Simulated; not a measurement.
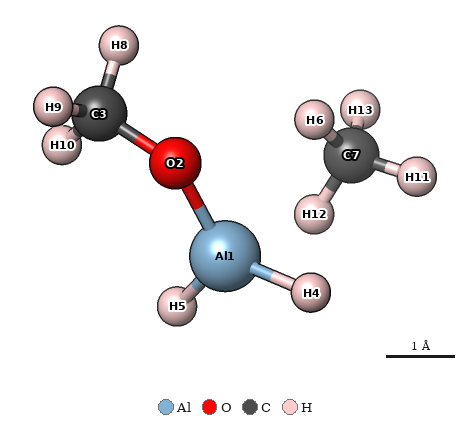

Figure 1. The structure (ball-and-stick view, seen at a tilt; atoms are numbered from 1 in the order of the input). Sticks mark near contacts.

## Single-point calculation of C$_{2}$H$_{9}$AlO

- system: C$_{2}$H$_{9}$AlO
- method: RKS PBE0-D4/def2-TZVPP

The geometry is the reactant side of a reaction. The reaction was set up to form Al1–C7 and O2–H6 and to break Al1–O2 and H6–C7 (atoms counted from 1 in the order of the input); sticks are drawn by distance alone. The geometry comes from this level: PBE0-D4/def2-TZVP.

**The program's output**
```
Functional definition: PBE0
  name "PBE0"
  cite "Adamo & Barone, J. Chem. Phys. 110, 6158 (1999) doi:10.1063/1.478522"
  cite "Perdew, Burke & Ernzerhof, Phys. Rev. Lett. 77, 3865 (1996) doi:10.1103/PhysRevLett.77.3865"
  parent pbe
  parameter a = 0.25
  parameter kappa = 0.804
  parameter beta = 0.06672455060314922
  exchange = (1 - a)*pbe_x(kappa = kappa, mu = beta*pi^2/3) + a*exact_x
  correlation = pbe_c(beta = beta)
1342 factors; their error is unknown
mean field evaluation 1: about -10849.6511 eV, gradient 6.9e1 eV
mean field evaluation 2: about -10836.1170 eV, gradient 1.1e2 eV
mean field evaluation 4: about -10859.2322 eV, gradient 4.4e0 eV
mean field evaluation 8: about -10859.2741 eV, gradient 7.1e-2 eV
mean field evaluation 16: about -10859.2769 eV, gradient 4.8e-5 eV
mean field -10859.27686038 eV, -399.0710639368 hartree, gradient 4.8e-5 eV, S^2 0.000000; 0 other end points of the search recorded, 0 dependent functions left out
reference -10859.27689983 eV, -399.0710653865 hartree; 21, 21 occupied and 240, 240 virtual orbitals, 1342 factors
Total energy: -10859.44084503 eV, -399.0770902616 hartree
```

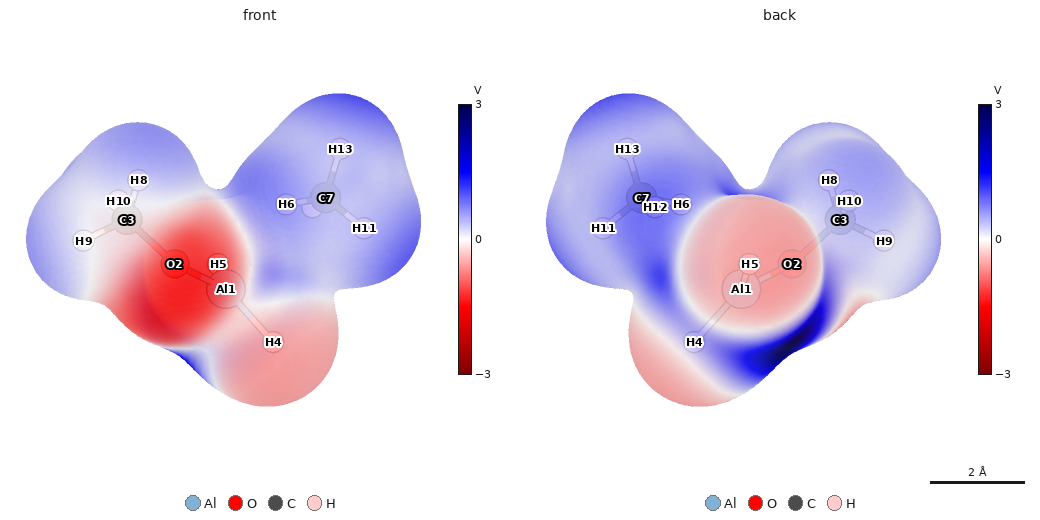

Figure 2. The electrostatic potential painted on the density surface at 0.002 e/bohr³, seen at a tilt and from behind; red is negative and blue positive.

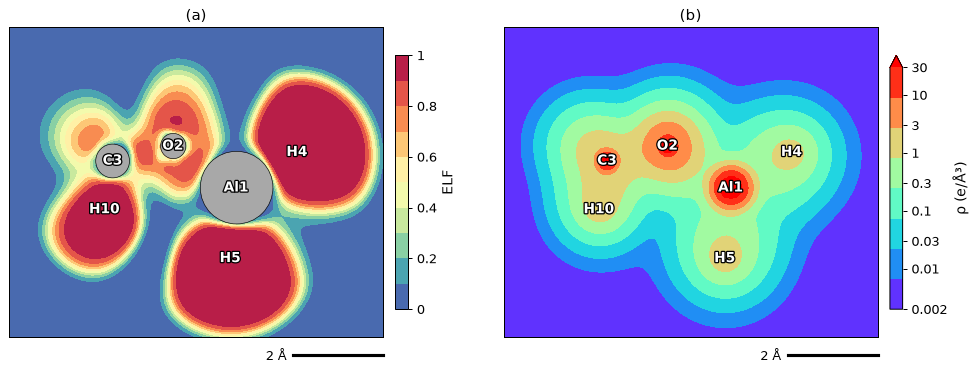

Figure 3. (a) ELF; (b) electron density on the plane of atoms O2, Al1 and H5. Grey discs, where drawn, cover atomic cores. Al–O (1.69 Å): ρ is about 0.9 e/Å³ halfway; the ELF peaks at about 0.85 in the valence shell of O, 0.6 Å from its nucleus, and is about 0.45 at the midpoint.

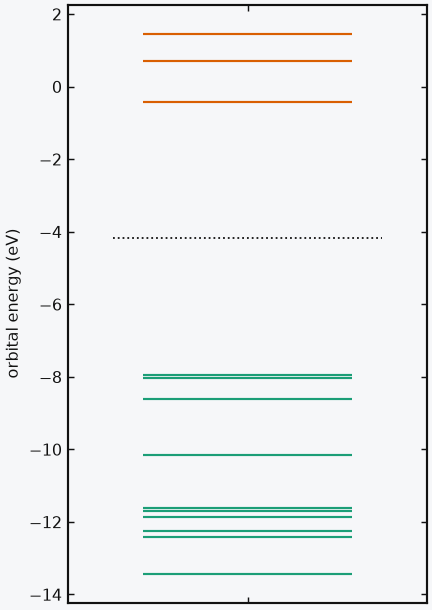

Figure 4. Orbital energies near the frontier; the dotted line parts filled from empty levels, and levels within 0.02 eV of each other stand side by side. Highest filled −7.94 eV, lowest empty −0.42 eV, 7.52 eV apart.

The run was set up as follows.

**The input**
```yaml
crystal:
  periodic: [false, false, false]
  atoms:
    - {symbol: Al, position_ang: [-0.998557, 0.141681, 0.997180]}
    - {symbol: O, position_ang: [0.187951, 1.305168, 0.679661]}
    - {symbol: C, position_ang: [0.373074, 2.208337, -0.369152]}
    - {symbol: H, position_ang: [-0.846487, -0.667614, 2.342010]}
    - {symbol: H, position_ang: [-2.251624, 0.056003, 0.027828]}
    - {symbol: H, position_ang: [0.971091, -1.152049, -0.115562]}
    - {symbol: C, position_ang: [0.444942, -2.085781, -0.331352]}
    - {symbol: H, position_ang: [1.282762, 1.962169, -0.928882]}
    - {symbol: H, position_ang: [0.488801, 3.223603, 0.024808]}
    - {symbol: H, position_ang: [-0.467209, 2.213599, -1.076249]}
    - {symbol: H, position_ang: [0.589694, -2.783744, 0.491075]}
    - {symbol: H, position_ang: [-0.625913, -1.920833, -0.487998]}
    - {symbol: H, position_ang: [0.851474, -2.500639, -1.253367]}
basis:
  gaussian: {orbitals: def2-TZVPP}
hamiltonian: {xc: pbe0, dispersion: d4}
output: {orbitals: {seedname: orbitals}}
```

Run as:
```bash
dft run in.yaml --threads 4 --pin off --events-out ev --progress --plain --max-ram 9574MiB
```

**Key numbers**

```json
{"quantity": "outcome", "value": "converged"}
{"quantity": "total energy", "value": "−10859.4408 eV"}
{"quantity": "mean-field energy", "value": "−10859.2769 eV"}
{"quantity": "dispersion energy", "value": "−0.1639 eV"}
{"quantity": "SCF solution under orbital rotations", "value": "stable"}
{"quantity": "HOMO", "value": "−7.94 eV"}
{"quantity": "LUMO", "value": "−0.42 eV"}
{"quantity": "hardware", "value": "4 threads of Arm Neoverse N1, 23 GiB of memory available, shared host"}
{"quantity": "wall time", "value": "4.1 s (CPU time 15 s)"}
{"quantity": "peak memory", "value": "0.56 GiB"}
```
